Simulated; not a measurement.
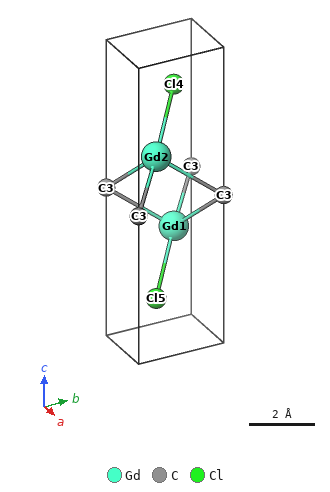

The input geometry (ball-and-stick view of the cell of the calculation, seen slightly off an axis; atoms are numbered from 1 in the order of the input).

# Run report: Gd₂CCl₂, geometry relaxation (part 1 of 2)

- system: Gd₂CCl₂ (P-3m1, 5 atoms in the cell)
- method: DFT, PBE, dispersion d3bj, plane waves, PAW, Ueff = 6 eV on Gd f, spin-polarised

The structure derives from an entry of the Crystallography Open Database. Figures and captions count atoms from 1; the log counts them from 0 in places.

What the program printed:
```
Warning: basis.ecutwfc = 300 eV is below the records' recommended 420 eV, and the density's cutoff is lower with it unless basis.ecutrho_ratio is high enough to keep the records' density cutoff: compare with a run at a higher cutoff
Warning: basis.ecutrho_ratio = 4 (ecutrho = 1200 eV) is below the records' recommended 1680 eV
Warning: checkpoint.read: spin seed differs: saved f60074998670…, current 0fd1352c4680…; the loaded state replaces the seed-built initial guess (but the starting_ns of a DFT+U solve that opens without the state's occupation matrices), so the run may converge into the producing seed's basin, or, where the symmetry group that follows from this deck's starting moments and starting_ns does not hold the saved magnetisation, lose that magnetisation at its first build. Where atoms have moved since the state was saved, this difference can also decide whether moments are moved with them. A self-consistent run of this deck without the state starts from its starting moments and, under a DFT+U term, its starting_ns
Gd: projections on atomic orbitals take those of the free atom [Kr 4d10] 4f7 5s2 5p6 5d1 6s2, of charge +0.00 (hamiltonian.pseudopotentials.projection_atoms); the dataset's partial waves leave at most 2.5e-4 of an orbital's norm unspanned inside its sphere
C: projections on atomic orbitals take those of the free atom [He] 2s2 2p2, of charge +0.00 (hamiltonian.pseudopotentials.projection_atoms); the dataset's partial waves leave at most 3.7e-9 of an orbital's norm unspanned inside its sphere
Cl: projections on atomic orbitals take those of the free atom [Ne] 3s2 3p5, of charge +0.00 (hamiltonian.pseudopotentials.projection_atoms); the dataset's partial waves leave at most 2.1e-7 of an orbital's norm unspanned inside its sphere
Engine: dft, x86_64-unknown-linux-gnu
Pseudopotentials: kind: paw
Pseudopotential: Gd, paw, valence charge 18, recommended cutoff 420 eV (normal), Gd.paw
Pseudopotential: C, paw, valence charge 4, recommended cutoff 420 eV (normal), C.paw
Pseudopotential: Cl, paw, valence charge 7, recommended cutoff 420 eV (normal), Cl.paw
Functional definition: PBE
  parameter kappa = 0.804
  parameter beta = 0.06672455060314922
  exchange = pbe_x(kappa = kappa, mu = beta*pi^2/3)
  correlation = pbe_c(beta = beta)
Crystal: 5 atoms, lattice volume = 116.019 Å³
Basis set: ecut = 300 eV, 1395 PW (Γ), exchange–correlation on 48×48×108 points (8 copies of the dense FFT grid, shifted against one another)
Bands: 42, of which v1, the nominal top of the filled ones, is band 27 counted from 1 (26 counted from 0)
Symmetry: 12 space group operations
Space group: P-3m1 (ITA 164), of the structure as read, at distance tolerance 4.9e-5 Å
Magnetic group: BNS 164.85 (UNI 1315), of the structure as read, at distance tolerance 4.9e-5 Å
k-points: 14 of 72
Non-local potential: Gd, projectors of the file, l = 0: 3, l = 1: 2, l = 2: 2, l = 3: 3
Non-local potential: C, projectors of the file, l = 0: 2, l = 1: 2, l = 2: 1
Non-local potential: Cl, projectors of the file, l = 0: 2, l = 1: 2, l = 2: 2
PAW form: soft (Blöchl's): semilocal exchange-correlation on the pseudo side does not see the compensation charge
PAW one-centre angular grid: Gd, 590 points (default); XC on 64 Gauss nodes
PAW one-centre angular grid: C, 110 points (default); XC on 64 Gauss nodes
PAW one-centre angular grid: Cl, 110 points (default); XC on 64 Gauss nodes
Initial density: read from a saved state, or passed on in memory by an earlier SCF of this step, an earlier step, the calling program or the single point that the run made first
Stability of the state it starts from, as read at its close in the collinear treatment: not read negative (Ritz values of 1 − χ₀K, real part plus size of imaginary part, from 0.80 to 3.2, by its mixing steps under the symmetry group of the SCF that read it); its run was given moments
Starting moments: Σ|m| = 15.3 μB on 2 of 5 sites; this step starts from the density that it was given
Initial wavefunctions: pseudopotential atomic-orbital guess
Functional: x = pbe(κ = 0.804, μ = 0.2195149727645171), c = pbe(β = 0.06672455060314922)
iter 1 solved again at ethr=1.24e-7 eV; its pass at ethr=3.10e-3 eV (dr2=6.69e-5 eV) is discarded
SCF iter   1: F=—  HF=-21082.199153 eV  |F-HF|=—  |Δ(HF+E_count)|=         —  Δρ=5.26e-6 (↑5.26e-6 ↓4.57e-6)  dr2=2.14e-8  dr2_m=2.10e-8  M=14.000 μB ∫|m|=14.435 μB  β_m=0.30  ethr=1.24e-7  ⟨swp⟩=3.9  Hψ=7869  notcnv=0
eigensolver tolerance schedule: the retry pair's looser diagonalisation over-reported the residual by 3126.95 of it (diagonalisation noise at 0.14 of the residual, at the tolerance the schedule requests for it); recorded, not acted on — ethr = c·dr2/N_el stays at c = 1.0e-1
preconditioner: auto → Resta (q_TF=auto, 2.402 Å⁻¹)  ε∞=4.1  [insulator: Δε(μ)=0.488 eV  Ē_g=13.809 eV  σ=0.050 eV  W_gap=1.00  n_scr=36 (ndim 8)  ℏωp=24.4 eV  f_vac=0.096  D(μ)=0.00/eV (n_scr^D=0)  ε∞_Penn≈4.1]
spin=Collinear: Resta preconditioning applied to the charge; magnetization (m = ρ↑ − ρ↓) channel mixes plain (no charge-response kernel on spin).
SCF iter   2: F=-21082.199153 eV  HF=-21082.199152 eV  |F-HF|=1.65e-8  |Δ(HF+E_count)|=   5.38e-8  Δρ=4.15e-6 (↑4.15e-6 ↓3.69e-6)  dr2=8.73e-9  dr2_m=1.41e-8  M=14.000 μB ∫|m|=14.435 μB  ethr=3.96e-11  ⟨swp⟩=7.8  Hψ=4717  notcnv=0
SCF 1 converged in 2 iterations: F = -21082.199153 eV  dr2 = 8.73e-9
  greatest PAW one-centre occupation: 1.001 electrons in one spin orbital (limit 2), on the Gd atom at site 1 (counted from 0), in its partial waves of l = 0
relax step   1: F+E_penalty+E_count = -21082.19915250 eV  Δ(F+E_penalty+E_count) = +0.000e0 eV  max|allowed force component| = 1.994e-1 eV/Å  Δτ_max = 0.0000 Å  P = -1.578 GPa  Ω = 116.019 Å³  fix = [volume]  reactions: volume -1.578 GPa  (2 SCF iters, dr2 threshold 1.00e-7 eV, accepted)
Initial density: handed on by an earlier stage of this run
Initial wavefunctions: those handed on with the density
iter 1 solved again at ethr=7.32e-5 eV; its pass at ethr=3.10e-3 eV (dr2=3.95e-2 eV) is discarded
SCF iter   1: F=—  HF=-21082.156074 eV  |F-HF|=—  |Δ(HF+E_count)|=         —  Δρ=1.25e-2 (↑1.04e-2 ↓1.25e-2)  dr2=3.72e-2  dr2_m=1.35e-1  M=14.000 μB ∫|m|=14.429 μB  β_m=0.30  ethr=7.32e-5  ⟨swp⟩=1.4  Hψ=4813  notcnv=0
preconditioner: auto → Resta (q_TF=auto, 2.402 Å⁻¹)  ε∞=4.1  [insulator: Δε(μ)=0.533 eV  Ē_g=13.883 eV  σ=0.050 eV  W_gap=1.00  n_scr=36 (ndim 8)  ℏωp=24.4 eV  f_vac=0.118  D(μ)=0.00/eV (n_scr^D=0)  ε∞_Penn≈4.1]
spin=Collinear: Resta preconditioning applied to the charge; magnetization (m = ρ↑ − ρ↓) channel mixes plain (no charge-response kernel on spin).
SCF iter   2: F=—  HF=-21082.172325 eV  |F-HF|=—  |Δ(HF+E_count)|=   1.63e-2  Δρ=8.99e-3 (↑7.51e-3 ↓8.99e-3)  dr2=1.50e-2  dr2_m=7.06e-2  M=14.000 μB ∫|m|=14.430 μB  β_m=0.65  ethr=6.88e-5  ⟨swp⟩=1.5  Hψ=1454  notcnv=0
SCF iter   3: F=—  HF=-21082.193935 eV  |F-HF|=—  |Δ(HF+E_count)|=   2.16e-2  Δρ=6.34e-4 (↑6.34e-4 ↓5.70e-4)  dr2=1.46e-3  dr2_m=1.82e-4  M=14.000 μB ∫|m|=14.429 μB  β_m=0.64  ethr=2.77e-5  ⟨swp⟩=2.0  Hψ=2352  notcnv=0
SCF iter   4: F=—  HF=-21082.193773 eV  |F-HF|=—  |Δ(HF+E_count)|=   1.62e-4  Δρ=1.74e-4 (↑1.56e-4 ↓1.74e-4)  dr2=1.67e-4  dr2_m=6.90e-6  M=14.000 μB ∫|m|=14.429 μB  β_m=0.68  ethr=2.70e-6  ⟨swp⟩=2.0  Hψ=1652  notcnv=0
SCF iter   5: F=—  HF=-21082.193772 eV  |F-HF|=—  |Δ(HF+E_count)|=   9.17e-7  Δρ=5.88e-5 (↑5.42e-5 ↓5.88e-5)  dr2=2.67e-5  dr2_m=5.12e-7  M=14.000 μB ∫|m|=14.429 μB  β_m=0.84  ethr=3.09e-7  ⟨swp⟩=2.0  Hψ=1610  notcnv=0
SCF iter   6: F=—  HF=-21082.193783 eV  |F-HF|=—  |Δ(HF+E_count)|=   1.07e-5  Δρ=1.91e-5 (↑1.91e-5 ↓1.69e-5)  dr2=3.00e-6  dr2_m=2.77e-8  M=14.000 μB ∫|m|=14.429 μB  β_m=0.90  ethr=4.95e-8  ⟨swp⟩=2.1  Hψ=1369  notcnv=0
SCF iter   7: F=-21082.193785 eV  HF=-21082.193785 eV  |F-HF|=4.33e-8  |Δ(HF+E_count)|=   2.29e-6  Δρ=8.06e-6 (↑8.06e-6 ↓4.84e-6)  dr2=2.47e-7  dr2_m=6.14e-9  M=14.000 μB ∫|m|=14.429 μB  ethr=9.26e-10  ⟨swp⟩=7.2  Hψ=4703  notcnv=0
SCF 2 converged in 7 iterations: F = -21082.193785 eV  dr2 = 2.47e-7
relax step   2: F+E_penalty+E_count = -21082.19378510 eV  Δ(F+E_penalty+E_count) = +5.367e-3 eV  max|allowed force component| = 1.843e-1 eV/Å  Δτ_max = 0.0770 Å  P = +0.111 GPa  Ω = 116.019 Å³  energy of the carried Pulay correction = +5.520e-13 eV  fix = [volume]  (7 SCF iters, dr2 threshold 5.00e-7 eV, rejected (line search))
Basis set: ecut = 300 eV, 1371 PW (Γ), exchange–correlation on 48×48×108 points (8 copies of the dense FFT grid, shifted against one another)
iter 1 solved again at ethr=3.11e-5 eV; its pass at ethr=3.10e-3 eV (dr2=1.68e-2 eV) is discarded
SCF iter   1: F=—  HF=-21082.165697 eV  |F-HF|=—  |Δ(HF+E_count)|=         —  Δρ=1.17e-2 (↑9.75e-3 ↓1.17e-2)  dr2=1.61e-2  dr2_m=1.20e-1  M=14.000 μB ∫|m|=14.434 μB  β_m=0.30  ethr=3.11e-5  ⟨swp⟩=2.1  Hψ=4934  notcnv=0
preconditioner: auto → Resta (q_TF=auto, 2.402 Å⁻¹)  ε∞=4.1  [insulator: Δε(μ)=0.426 eV  Ē_g=13.848 eV  σ=0.050 eV  W_gap=1.00  n_scr=36 (ndim 8)  ℏωp=24.4 eV  f_vac=0.106  D(μ)=0.00/eV (n_scr^D=0)  ε∞_Penn≈4.1]
spin=Collinear: Resta preconditioning applied to the charge; magnetization (m = ρ↑ − ρ↓) channel mixes plain (no charge-response kernel on spin).
SCF iter   2: F=—  HF=-21082.183113 eV  |F-HF|=—  |Δ(HF+E_count)|=   1.74e-2  Δρ=8.40e-3 (↑7.03e-3 ↓8.40e-3)  dr2=5.43e-3  dr2_m=6.26e-2  M=14.000 μB ∫|m|=14.433 μB  β_m=0.65  ethr=2.98e-5  ⟨swp⟩=2.0  Hψ=1931  notcnv=0
SCF iter   3: F=—  HF=-21082.204993 eV  |F-HF|=—  |Δ(HF+E_count)|=   2.19e-2  Δρ=6.85e-4 (↑6.85e-4 ↓6.39e-4)  dr2=2.19e-3  dr2_m=1.80e-4  M=14.000 μB ∫|m|=14.433 μB  β_m=0.59  ethr=1.00e-5  ⟨swp⟩=2.0  Hψ=2342  notcnv=0
SCF iter   4: F=—  HF=-21082.204655 eV  |F-HF|=—  |Δ(HF+E_count)|=   3.38e-4  Δρ=1.15e-4 (↑1.07e-4 ↓1.15e-4)  dr2=3.44e-5  dr2_m=6.43e-6  M=14.000 μB ∫|m|=14.432 μB  β_m=0.70  ethr=4.06e-6  ⟨swp⟩=2.0  Hψ=1652  notcnv=0
SCF iter   5: F=—  HF=-21082.204660 eV  |F-HF|=—  |Δ(HF+E_count)|=   4.86e-6  Δρ=3.29e-5 (↑3.29e-5 ↓3.22e-5)  dr2=5.90e-6  dr2_m=3.53e-7  M=14.000 μB ∫|m|=14.433 μB  β_m=0.79  ethr=6.37e-8  ⟨swp⟩=2.0  Hψ=1752  notcnv=0
SCF iter   6: F=—  HF=-21082.204654 eV  |F-HF|=—  |Δ(HF+E_count)|=   6.27e-6  Δρ=1.37e-5 (↑1.37e-5 ↓1.11e-5)  dr2=1.21e-6  dr2_m=2.28e-8  M=14.000 μB ∫|m|=14.433 μB  β_m=0.79  ethr=1.09e-8  ⟨swp⟩=2.5  Hψ=1795  notcnv=0
SCF iter   7: F=—  HF=-21082.204659 eV  |F-HF|=—  |Δ(HF+E_count)|=   4.97e-6  Δρ=5.87e-6 (↑5.87e-6 ↓4.95e-6)  dr2=2.72e-7  dr2_m=3.91e-9  M=14.000 μB ∫|m|=14.433 μB  β_m=0.87  ethr=2.23e-9  ⟨swp⟩=2.3  Hψ=1856  notcnv=0
SCF iter   8: F=—  HF=-21082.204659 eV  |F-HF|=—  |Δ(HF+E_count)|=   2.23e-7  Δρ=1.22e-6 (↑1.09e-6 ↓1.22e-6)  dr2=7.79e-9  dr2_m=1.46e-10  M=14.000 μB ∫|m|=14.433 μB  β_m=0.85  ethr=5.03e-10  ⟨swp⟩=2.2  Hψ=1731  notcnv=0
SCF iter   9: F=-21082.204659 eV  HF=-21082.204659 eV  |F-HF|=1.49e-9  |Δ(HF+E_count)|=   1.04e-8  Δρ=3.01e-7 (↑3.01e-7 ↓2.95e-7)  dr2=3.72e-10  dr2_m=1.75e-11  M=14.000 μB ∫|m|=14.433 μB  ethr=5.93e-12  ⟨swp⟩=4.8  Hψ=3687  notcnv=0
the search or the solves at the SCF's close seem to have found levels that the self-consistency loop had missed (the run counts 3). By its estimate they hold under 1e-12 electrons; where the run keeps them, the occupations were computed again with them
SCF 3 converged in 9 iterations: F = -21082.204659 eV  dr2 = 3.72e-10
relax step   3: F+E_penalty+E_count = -21082.20465895 eV  Δ(F+E_penalty+E_count) = -5.506e-3 eV  max|allowed force component| = 7.147e-2 eV/Å  Δτ_max = 0.0375 Å  P = -0.862 GPa  Ω = 116.019 Å³  fix = [volume]  reactions: volume -0.862 GPa  (9 SCF iters, accepted)
iter 1 solved again at ethr=1.03e-6 eV; its pass at ethr=3.10e-3 eV (dr2=5.55e-4 eV) is discarded
SCF iter   1: F=—  HF=-21082.204002 eV  |F-HF|=—  |Δ(HF+E_count)|=         —  Δρ=1.72e-3 (↑1.49e-3 ↓1.72e-3)  dr2=5.64e-4  dr2_m=2.67e-3  M=14.000 μB ∫|m|=14.432 μB  β_m=0.30  ethr=1.03e-6  ⟨swp⟩=3.0  Hψ=5842  notcnv=0
preconditioner: auto → Resta (q_TF=auto, 2.402 Å⁻¹)  ε∞=4.1  [insulator: Δε(μ)=0.503 eV  Ē_g=13.846 eV  σ=0.050 eV  W_gap=1.00  n_scr=36 (ndim 8)  ℏωp=24.4 eV  f_vac=0.107  D(μ)=0.00/eV (n_scr^D=0)  ε∞_Penn≈4.1]
spin=Collinear: Resta preconditioning applied to the charge; magnetization (m = ρ↑ − ρ↓) channel mixes plain (no charge-response kernel on spin).
SCF iter   2: F=—  HF=-21082.204440 eV  |F-HF|=—  |Δ(HF+E_count)|=   4.38e-4  Δρ=1.23e-3 (↑1.06e-3 ↓1.23e-3)  dr2=1.27e-4  dr2_m=1.38e-3  M=14.000 μB ∫|m|=14.432 μB  β_m=0.64  ethr=1.03e-6  ⟨swp⟩=2.0  Hψ=1482  notcnv=0
SCF iter   3: F=—  HF=-21082.205020 eV  |F-HF|=—  |Δ(HF+E_count)|=   5.80e-4  Δρ=1.64e-4 (↑1.58e-4 ↓1.64e-4)  dr2=9.87e-5  dr2_m=1.54e-5  M=14.000 μB ∫|m|=14.432 μB  β_m=0.58  ethr=2.36e-7  ⟨swp⟩=2.0  Hψ=1932  notcnv=0
SCF iter   4: F=—  HF=-21082.205010 eV  |F-HF|=—  |Δ(HF+E_count)|=   1.01e-5  Δρ=1.87e-5 (↑1.51e-5 ↓1.87e-5)  dr2=6.99e-7  dr2_m=1.76e-7  M=14.000 μB ∫|m|=14.432 μB  β_m=0.71  ethr=1.83e-7  ⟨swp⟩=2.0  Hψ=1652  notcnv=0
SCF iter   5: F=-21082.205010 eV  HF=-21082.205010 eV  |F-HF|=3.17e-8  |Δ(HF+E_count)|=   3.95e-7  Δρ=6.72e-6 (↑6.72e-6 ↓5.85e-6)  dr2=1.52e-7  dr2_m=1.56e-8  M=14.000 μB ∫|m|=14.432 μB  ethr=5.91e-10  ⟨swp⟩=6.6  Hψ=4857  notcnv=0
SCF 4 converged in 5 iterations: F = -21082.205010 eV  dr2 = 1.52e-7
relax step   4: F+E_penalty+E_count = -21082.20501033 eV  Δ(F+E_penalty+E_count) = -3.514e-4 eV  max|allowed force component| = 4.323e-2 eV/Å  Δτ_max = 0.0025 Å  P = -0.882 GPa  Ω = 116.019 Å³  energy of the carried Pulay correction = -6.685e-15 eV  fix = [volume]  reactions: volume -0.882 GPa  (5 SCF iters, dr2 threshold 3.19e-7 eV, accepted)
iter 1 solved again at ethr=3.17e-7 eV; its pass at ethr=3.10e-3 eV (dr2=1.71e-4 eV) is discarded
SCF iter   1: F=—  HF=-21082.204867 eV  |F-HF|=—  |Δ(HF+E_count)|=         —  Δρ=1.26e-3 (↑1.07e-3 ↓1.26e-3)  dr2=1.61e-4  dr2_m=1.42e-3  M=14.000 μB ∫|m|=14.433 μB  β_m=0.30  ethr=3.17e-7  ⟨swp⟩=3.2  Hψ=5694  notcnv=0
preconditioner: auto → Resta (q_TF=auto, 2.402 Å⁻¹)  ε∞=4.1  [insulator: Δε(μ)=0.475 eV  Ē_g=13.846 eV  σ=0.050 eV  W_gap=1.00  n_scr=36 (ndim 8)  ℏωp=24.4 eV  f_vac=0.107  D(μ)=0.00/eV (n_scr^D=0)  ε∞_Penn≈4.1]
spin=Collinear: Resta preconditioning applied to the charge; magnetization (m = ρ↑ − ρ↓) channel mixes plain (no charge-response kernel on spin).
SCF iter   2: F=—  HF=-21082.205086 eV  |F-HF|=—  |Δ(HF+E_count)|=   2.19e-4  Δρ=9.06e-4 (↑7.66e-4 ↓9.06e-4)  dr2=3.87e-5  dr2_m=7.37e-4  M=14.000 μB ∫|m|=14.433 μB  β_m=0.65  ethr=2.98e-7  ⟨swp⟩=2.0  Hψ=1932  notcnv=0
SCF iter   3: F=—  HF=-21082.205369 eV  |F-HF|=—  |Δ(HF+E_count)|=   2.83e-4  Δρ=9.13e-5 (↑9.13e-5 ↓8.80e-5)  dr2=3.92e-5  dr2_m=3.59e-6  M=14.000 μB ∫|m|=14.433 μB  β_m=0.58  ethr=7.17e-8  ⟨swp⟩=2.0  Hψ=1932  notcnv=0
SCF iter   4: F=—  HF=-21082.205363 eV  |F-HF|=—  |Δ(HF+E_count)|=   5.81e-6  Δρ=1.05e-5 (↑9.70e-6 ↓1.05e-5)  dr2=1.49e-7  dr2_m=6.97e-8  M=14.000 μB ∫|m|=14.433 μB  β_m=0.72  ethr=7.17e-8  ⟨swp⟩=2.0  Hψ=1652  notcnv=0
SCF iter   5: F=-21082.205363 eV  HF=-21082.205363 eV  |F-HF|=9.51e-9  |Δ(HF+E_count)|=   1.91e-8  Δρ=3.59e-6 (↑3.59e-6 ↓2.92e-6)  dr2=3.14e-8  dr2_m=5.11e-9  M=14.000 μB ∫|m|=14.433 μB  ethr=2.16e-10  ⟨swp⟩=6.2  Hψ=4609  notcnv=0
the search or the solves at the SCF's close seem to have found levels that the self-consistency loop had missed (the run counts 1). By its estimate they hold under 1e-12 electrons; where the run keeps them, the occupations were computed again with them
SCF 5 converged in 5 iterations: F = -21082.205363 eV  dr2 = 3.14e-8
relax step   5: F+E_penalty+E_count = -21082.20536346 eV  Δ(F+E_penalty+E_count) = -3.531e-4 eV  max|allowed force component| = 4.593e-3 eV/Å  Δτ_max = 0.0022 Å  P = -0.944 GPa  Ω = 116.019 Å³  energy of the carried Pulay correction = +4.775e-14 eV  fix = [volume]  reactions: volume -0.944 GPa  (5 SCF iters, dr2 threshold 1.17e-7 eV, accepted)
Initial wavefunctions: pseudopotential atomic-orbital guess (no wavefunctions were taken with the density)
iter 1 solved again at ethr=1.21e-7 eV; its pass at ethr=3.10e-3 eV (dr2=6.54e-5 eV) is discarded
SCF iter   1: F=—  HF=-21082.201887 eV  |F-HF|=—  |Δ(HF+E_count)|=         —  Δρ=7.74e-6 (↑7.74e-6 ↓6.73e-6)  dr2=8.90e-8  dr2_m=1.91e-8  M=14.000 μB ∫|m|=14.433 μB  β_m=0.30  ethr=1.21e-7  ⟨swp⟩=3.9  Hψ=7888  notcnv=0
preconditioner: auto → Resta (q_TF=auto, 2.402 Å⁻¹)  ε∞=4.1  [insulator: Δε(μ)=0.481 eV  Ē_g=13.845 eV  σ=0.050 eV  W_gap=1.00  n_scr=36 (ndim 8)  ℏωp=24.4 eV  f_vac=0.107  D(μ)=0.00/eV (n_scr^D=0)  ε∞_Penn≈4.1]
spin=Collinear: Resta preconditioning applied to the charge; magnetization (m = ρ↑ − ρ↓) channel mixes plain (no charge-response kernel on spin).
SCF iter   2: F=—  HF=-21082.201884 eV  |F-HF|=—  |Δ(HF+E_count)|=   3.16e-6  Δρ=7.77e-6 (↑7.77e-6 ↓5.12e-6)  dr2=9.78e-8  dr2_m=1.35e-8  M=14.000 μB ∫|m|=14.433 μB  β_m=0.49  ethr=1.65e-10  ⟨swp⟩=2.5  Hψ=2087  notcnv=0
SCF iter   3: F=—  HF=-21082.201884 eV  |F-HF|=—  |Δ(HF+E_count)|=   2.88e-9  Δρ=4.23e-6 (↑4.23e-6 ↓2.52e-6)  dr2=3.57e-8  dr2_m=2.24e-9  M=14.000 μB ∫|m|=14.433 μB  β_m=0.63  ethr=1.65e-10  ⟨swp⟩=2.0  Hψ=1932  notcnv=0
SCF iter   4: F=-21082.201884 eV  HF=-21082.201884 eV  |F-HF|=9.35e-10  |Δ(HF+E_count)|=   5.68e-9  Δρ=6.32e-7 (↑6.17e-7 ↓6.32e-7)  dr2=2.61e-9  dr2_m=1.70e-11  M=14.000 μB ∫|m|=14.433 μB  ethr=5.93e-12  ⟨swp⟩=4.0  Hψ=4407  notcnv=0
SCF 6 converged in 4 iterations: F = -21082.201884 eV  dr2 = 2.61e-9
relax step   6: F+E_penalty+E_count = -21082.20188355 eV  Δ(F+E_penalty+E_count) = +3.480e-3 eV  max|allowed force component| = 5.068e-3 eV/Å  Δτ_max = 0.0000 Å  P = -0.943 GPa  Ω = 116.019 Å³  fix = [volume]  reactions: volume -0.943 GPa  stress off target by 3.01e-2 GPa on what of the cell is left free  SCF on the basis re-selected at this cell (its energy is not comparable with the rows above)  (4 SCF iters)
```

Time and hardware: the run behind this (5 atoms in its input) took 23 s of wall time on 2 threads of Intel Xeon Platinum 8175M (Skylake/Cascade Lake), with a peak memory of 0.48 GiB. Command: `dft run input.yaml --threads 2 --pin off --max-ram 5120MiB --backend cpu --events-out ev --progress --plain --runs-dir out`. The host was shared, so the time is rough. The program was a development build.
